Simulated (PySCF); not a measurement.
# H2O2 (hydrogen peroxide): levels of theory compared

Aim: a comparison of 6 runs (SVWN5/STO-3G, UPBE0/STO-3G, r2SCAN/STO-3G, UMP2/STO-3G, UCCSD(T)/STO-3G, FCI/STO-3G) of H2O2 (hydrogen peroxide). The job is set up through a Python script.

Program for the calculation: PySCF 2.14.0.

9 further runs of the same task are left out: 9 set aside as unsound or not needed.

**Experimental background.**

Hydrogen peroxide is a twisted chain in which a single O–O bond joins two hydroxyl groups turned out of a common plane. In the gas the O–O bond is 1.4518 ± 0.0006 Å long and the O–H bond 0.962 ± 0.001 Å, with an H–O–O angle of 100.0 ± 0.1° and a dihedral angle of 113.7 ± 0.2° [2]. These are equilibrium parameters, fitted to the rotational constants of HOOH, HOOD and DOOD after coupled-cluster corrections for vibration [2]. They can be compared directly with a computed minimum, though they are not wholly independent of theory.

The measured rotational constants describe the vibrating molecule. For the ground state of HOOH, A, B and C are 301730.35, 26168.41 and 25158.11 MHz, and for DOOD 165084.51, 23328.73 and 22018.50 MHz, all quoted from earlier work [2]. Vibrational averaging places them below the constants of the static equilibrium structure, so a calculation at the minimum should give larger ones.

The two hydroxyl groups can also tunnel through the trans barrier between mirror-image forms, which splits the ground state. In HOOD, studied by submillimetre and far-infrared spectroscopy in a flowing gas of mixed isotopologues at room temperature, the splitting is 173461.54 ± 0.02 MHz [2], or roughly 6 cm⁻¹. The fit includes interaction between the two sublevels and gives each its own constants: A, B and C are 212836.71, 24848.38 and 23397.99 MHz in the lower, and 212665.34, 24812.97 and 23447.92 MHz in the upper, with fit uncertainties below 0.1 MHz [2]. A static calculation has no such splitting; it appears only when the torsional motion is solved on the potential. It also depends strongly on isotope, and in HOOH is roughly twice as large.

The infrared bands belong to H₂O₂ in ices and are doubtful as frequencies of the free molecule. After electron-irradiated water ice had been warmed to 170 K and most of the water had sublimed, the residue showed the asymmetric bend at 1389 cm⁻¹, the symmetric bend at 1454 cm⁻¹ and their combination at 2848 cm⁻¹ [3]. In the crystalline water ice at 12 K the combination band lay at 2851 ± 2 cm⁻¹ and was about 45 cm⁻¹ wide [3]. Hydrogen bonding stiffens the bends, the asymmetric one most, and so puts them well above their gas-phase positions. H₂¹⁸O₂, formed at 10 K in an ice grown from acetylene, ¹⁸O₂ and hydrogen atoms, absorbed at 832 and 1384 cm⁻¹ in reflection–absorption spectra [1]; the lower band is probably the O–O stretch.

Sources

[1] "Formation of complex molecules in translucent clouds: Acetaldehyde, vinyl alcohol, ketene, and ethanol via nonenergetic processing of C2H2 ice" (2020, arXiv:2002.06971)
[2] "Accidental Interaction in the Torsional Spectrum of Singly Deuterated Hydrogen Peroxide HOOD" (2021, arXiv:2105.09186)
[3] "Formation of Hydrogen, Oxygen, and Hydrogen Peroxide in Electron Irradiated Crystalline Water Ice" (2005, arXiv:astro-ph/0511548)

This is context; the session makes no direct comparison.

## Step 1: The system as given

H2O2 has 4 atoms, charge 0, and is taken as a singlet. SMILES: `OO`. One bond was lengthened or shortened from a relaxed shape.

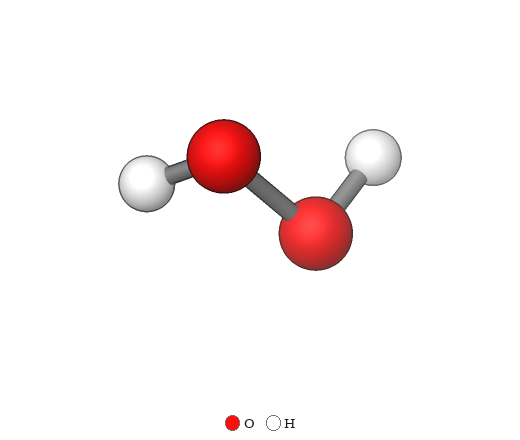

Viewed from a chosen angle; oxygen red, hydrogen white.

## Step 2: The energy at SVWN5/STO-3G (run 1)

job.py

```python
from pyscf import gto, dft

molecule = gto.Mole()
molecule.atom = 'O -0.621459 -0.473905 -0.056772; O -0.086359 0.835595 0.119528; H 0.186400 -1.117000 0.467400; H 0.117441 1.076995 -0.792272'
molecule.basis = 'sto-3g'
molecule.max_memory = 1860
molecule.spin = 0
molecule.verbose = 3
molecule.build()

mf = dft.RKS(molecule, xc='svwn')
mf.grids.level = 5
mf.conv_tol = 1e-10
mf.kernel()
if not mf.converged:
    mf = mf.newton().run(mf.mo_coeff, mf.mo_occ)

etot = mf.e_tot
print(f'total energy: {etot:.8f} hartree')
```

Launch:

```console
$ OMP_NUM_THREADS=1 python job.py
```

The program printed:

```text
converged SCF energy = -148.324996767153
total energy: -148.32499677 hartree
```

Run time: 1.4 s. Hardware: 1 thread of Arm Neoverse V1, shared host; peak memory 0.13 GiB.

## Step 3: A single-point energy at UPBE0/STO-3G (run 2)

start.xyz

```xyz
4

O     -0.621459    -0.473905    -0.056772
O     -0.086359     0.835595     0.119528
H      0.186400    -1.117000     0.467400
H      0.117441     1.076995    -0.792272
```

input.py

```python
from pyscf import gto, dft

mol = gto.Mole()
mol.atom = 'start.xyz'
mol.max_memory = 1860
mol.basis = 'sto-3g'
mol.verbose = 4
mol.spin = 0
mol.build()

ks = dft.UKS(mol)
ks.xc = 'pbe0'
ks.grids.level = 5
ks.conv_tol = 1e-10
ks.kernel()
if not ks.converged:
    ks = ks.newton().run(ks.mo_coeff, ks.mo_occ)
for _ in range(3):
    mo, _, stable, _ = ks.stability(return_status=True)
    if stable:
        break
    ks.kernel(ks.make_rdm1(mo, ks.mo_occ))

energy = ks.e_tot
print('Final energy', energy)
```

Launch:

```console
$ OMP_NUM_THREADS=1 python input.py
```

The program printed:

```text
PySCF version 2.14.0

[INPUT] num. atoms = 4
[INPUT] num. electrons = 18
[INPUT] charge = 0
[INPUT] spin (= nelec alpha-beta = 2S) = 0
[INPUT] symmetry False subgroup None
[INPUT] Mole.unit = angstrom
[INPUT] Symbol           X                Y                Z      unit          X                Y                Z       unit  Magmom
[INPUT]  1 O     -0.621459000000  -0.473905000000  -0.056772000000 AA   -1.174387307646  -0.895550659062  -0.107283531544 Bohr   0.0
[INPUT]  2 O     -0.086359000000   0.835595000000   0.119528000000 AA   -0.163194858391   1.579045701056   0.225875184217 Bohr   0.0
[INPUT]  3 H      0.186400000000  -1.117000000000   0.467400000000 AA    0.352244949619  -2.110824081139   0.883257990622 Bohr   0.0
[INPUT]  4 H      0.117441000000   1.076995000000  -0.792272000000 AA    0.221931325795   2.035225587526  -1.497177096161 Bohr   0.0

nuclear repulsion = 36.3892229866332
number of shells = 8
number of NR pGTOs = 36
number of NR cGTOs = 12
basis = sto-3g
ecp = {}

[... 74 lines left out ...]
converged SCF energy = -149.304661139203  <S^2> = 1.9735324e-12  2S+1 = 1
[... 2 lines left out ...]
Final energy -149.30466113920343
```

Wall time 6 s (1 thread of Arm Neoverse V1, shared host); peak memory 0.34 GiB.

## Step 4: The energy at r2SCAN/STO-3G (run 3)

input.py

```python
from pyscf import gto, dft

mol = gto.M(
    atom='''
O     -1.174387    -0.895551    -0.107284
O     -0.163195     1.579046     0.225875
H      0.352245    -2.110824     0.883258
H      0.221931     2.035226    -1.497177
''',
    verbose=3,
    unit='bohr',
    max_memory=1860,
    basis='sto-3g',
)

myscf = dft.RKS(mol)
myscf.xc = 'r2scan'
myscf.conv_tol = 1e-10
myscf.grids.level = 5
myscf.kernel()
if not myscf.converged:
    myscf = myscf.newton().run(myscf.mo_coeff, myscf.mo_occ)

e_final = myscf.e_tot
print('E = %.10f Eh' % e_final)
```

Launch:

```console
$ OMP_NUM_THREADS=1 python input.py
```

The program printed:

```text
converged SCF energy = -149.390747381383
E = -149.3907473814 Eh
```

It took 2.2 s on 1 thread of Arm Neoverse V1, shared host; peak memory 0.17 GiB.

Runs 4 to 5 aren't shown in full; the table further down has their settings and results.

## Step 5: A single-point energy at FCI/STO-3G (run 6)

calc.py

```python
from pyscf import gto, mcscf
from pyscf import fci

system = gto.Mole()
system.atom = [
    ('O', (-0.621459, -0.473905, -0.056772)),
    ('O', (-0.086359, 0.835595, 0.119528)),
    ('H', (0.186400, -1.117000, 0.467400)),
    ('H', (0.117441, 1.076995, -0.792272)),
]
system.max_memory = 1860
system.verbose = 3
system.basis = 'sto-3g'
system.build()

calc0 = system.RHF()
calc0.conv_tol = 1e-10
calc0.kernel()
if not calc0.converged:
    calc0 = calc0.newton().run(calc0.mo_coeff, calc0.mo_occ)

cas = mcscf.CASCI(calc0, calc0.mo_coeff.shape[-1] - 2, (system.nelec[0] - 2, system.nelec[1] - 2))  # full CI above the frozen core
cas.fcisolver = fci.direct_spin0.FCI(system)  # even spin states alone
cas.kernel()
print('<S^2> = %.4f' % cas.fcisolver.spin_square(cas.ci, cas.ncas, cas.nelecas)[0])
e_tot = cas.e_tot
print('E = %.10f Eh' % e_tot)
```

Launch:

```console
$ OMP_NUM_THREADS=1 python calc.py
```

The program printed:

```text
converged SCF energy = -148.741994020572
CASCI E = -148.863274239540  E(CI) = -54.8513077359356  S^2 = 0.0000000
<S^2> = 0.0000
E = -148.8632742395 Eh
```

Run time: 0.9 s. Hardware: 1 thread of Arm Neoverse V1, shared host; peak memory 0.12 GiB.

## Step 6: Overview of the runs

| run | level | follow instability | integration grid | energy (Eh) | dipole moment (D) of the reference | HOMO energy (eV) | LUMO energy (eV) | wall time |
| --- | --- | --- | --- | --- | --- | --- | --- | --- |
| 1 | SVWN5/STO-3G | – | 5 | -148.324997 | 1.43 | -1.25 | 4.39 | 1.4 s |
| 2 | UPBE0/STO-3G | yes | 5 | -149.304661 | 1.42 | -3.83 | 5.98 | 6 s |
| 3 | r2SCAN/STO-3G | – | 5 | -149.390747 | 1.40 | -2.11 | 4.63 | 2.2 s |
| 4 | UMP2/STO-3G | yes | – | -148.828502 | 1.49 | -9.77 | 11.98 | 0.78 s |
| 5 | UCCSD(T)/STO-3G | yes | – | -148.862868 | 1.49 | -9.77 | 11.98 | 0.91 s |
| 6 | FCI/STO-3G | – | – | -148.863274 | 1.49 | -9.77 | 11.98 | 0.9 s |

## Step 7: Outcome

| quantity | value |
| --- | --- |
| run 6: total energy | -148.86327 Eh |
| run 6: dipole moment (Hartree–Fock density) | 1.49 D |
| run 6: HOMO energy (Hartree–Fock orbitals) | -9.77 eV |
| run 6: LUMO energy (Hartree–Fock orbitals) | 11.98 eV |
| run 6: HOMO–LUMO gap (Hartree–Fock orbitals) | 21.75 eV |
| run 6: correlation energy (2 core orbitals frozen) | -121.3 mEh |

What this shows: Against full CI in this basis: UMP2 +34.8 mEh; UCCSD(T) +0.4 mEh. Over runs 1, 2, 3 the dipole moment (its size) runs from 1.40 D (r2SCAN/STO-3G) to 1.43 D (SVWN5/STO-3G). Over runs 1, 2, 3 the HOMO–LUMO gap runs from 5.65 eV (SVWN5/STO-3G) to 9.81 eV (UPBE0/STO-3G). Totals of different functionals can't be ranked against each other. In runs 1, 2, 3, 4, 5, 6 the basis is minimal, so the values are rough. All runs together took 12 s, the longest 6 s.
